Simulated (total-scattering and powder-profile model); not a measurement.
# Peak widths in the powder pattern of CsGeI₃: size and strain

CsGeI₃, trigonal, space group R3m (No. 160), a = 8.358 Å and c = 10.610 Å. The lines were simulated for Cu Kα₁ and Kα₂ radiation with everything equal but the crystallites: large ones, ones of 100 nm and 12 nm, and ones with a microstrain of 0.4 %. The left panel shows the shape that the simulation gives one line, without its neighbours; the right one shows the widths of all lines. All widths are those of the Kα₁ line alone; the Kα₂ line beside it widens the peak that is measured.

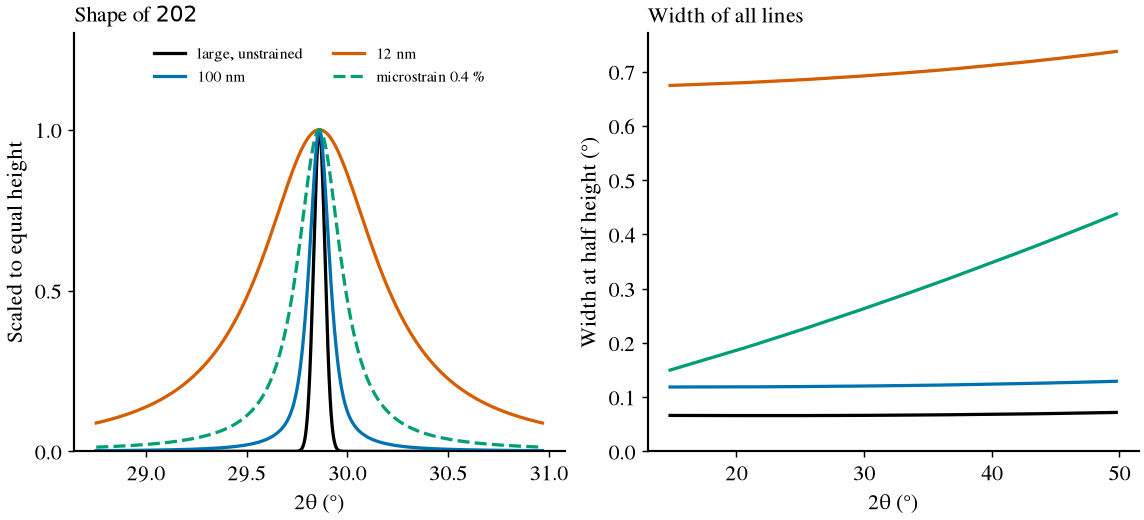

(202) at 29.9° is 0.066° wide for large, unstrained crystallites, which is the instrument's share, and 0.692° for crystallites of 12 nm. Scherrer's formula D = 0.9λ/(β cos θ), with the difference of 0.626° as β, gives 13.1 nm against the 12 nm put in; the two widths don't simply add, since the instrument's part is Gaussian and that of the size Lorentzian. Microstrain, a spread of the lattice constants, broadens lines by 4ε tan θ and so acts most at high angles (0.150° to 0.438° wide over this range at 0.4 %), while the size broadens them by 1/cos θ, nearly evenly at low angles. That difference tells the two apart.
